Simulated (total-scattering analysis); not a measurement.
# Aqueous NiBr₂, 2.0 mol/kg: partial g(r) and coordination numbers

Aqueous NiBr₂, 2.0 mol/kg at 300 K, in a periodic box of 933 atoms; classical molecular dynamics, divalent ions of Li, Roberts, Chakravorty and Merz (J. Chem. Theory Comput. 9, 2733 (2013)); Joung-Cheatham ions (J. Phys. Chem. B 112, 9020 (2008)); SPC/E water (Berendsen, Grigera and Straatsma, J. Phys. Chem. 91, 6269 (1987)). The density is 1.31 g/cm³. All curves are averages over 12.5 ps.

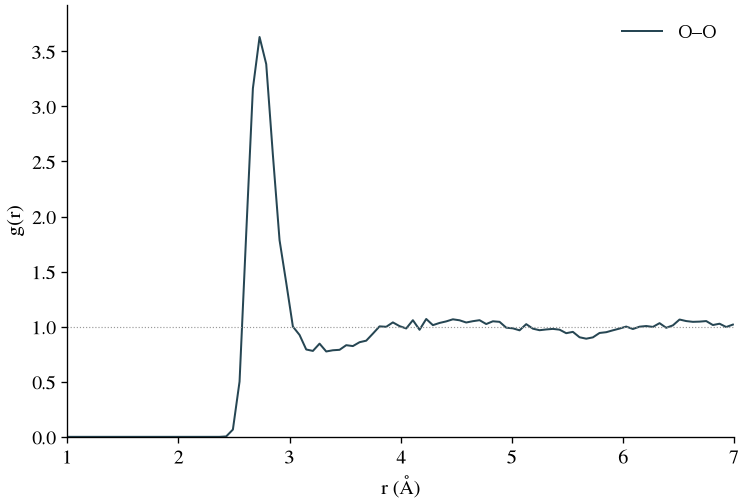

The O–O curve has its first peak at 2.75 Å and its first minimum at 3.40 Å. Counting up to there gives 4.52 O atoms around each O. g(r) doesn't fall to zero there (it stays at 0.79), so the count depends somewhat on where the shell is taken to end. Far out g(r) tends to 1, the average density: there is no long-range order. All other kinds of pairs, those with hydrogen among them, are left out.

Measured cost: 2.2 min on 1 thread of Arm Neoverse N1, shared host (LAMMPS, dynamics of 21800 steps in all, Ni11H600Br22O300, 933 atoms).
